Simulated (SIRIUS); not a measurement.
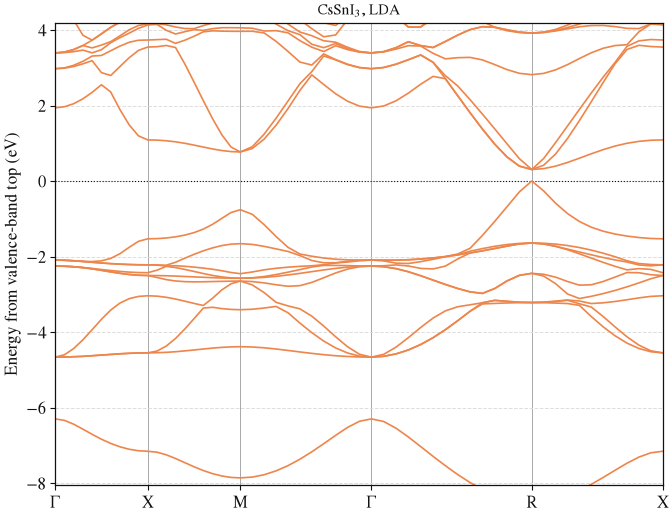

Band structure. Energies are counted from the top of the valence band.

Which Bravais lattice do the labels of the path belong to?

Answer. A simple cubic lattice: the path Γ–X–M–Γ–R–X runs through the special points of its Brillouin zone.

Calculation on cubic perovskite-type CsSnI₃, space group Pm-3m, 5 atoms in the cell; cubic a = 6.206 Å.

Computed with SIRIUS 7.12.0: LDA, all-electron FP-LAPW, no spin polarisation, no spin-orbit coupling, 5×5×5 k mesh.

Metal, semiconductor or insulator, and what is the gap?

Answer. The material is gapped. The gap along this path is 0.31 eV and direct: both edges lie at R.

How many bands meet at the valence-band top?

Answer. The top valence level at R is a single band, not degenerate (spin aside).

The cell was measured hot, at 500 K. Spin-orbit coupling is left out, which matters for I and Sn. LDA, GGA and most meta-GGA functionals understate gaps. CsSnI3 is cubic only at high temperature; at room temperature it is distorted.

Timing: a run of the LDA band structure behind this (5 atoms in its input) needed 11 min of wall time on one thread of Arm Neoverse V2. The host was shared with other jobs, which can slow a run.
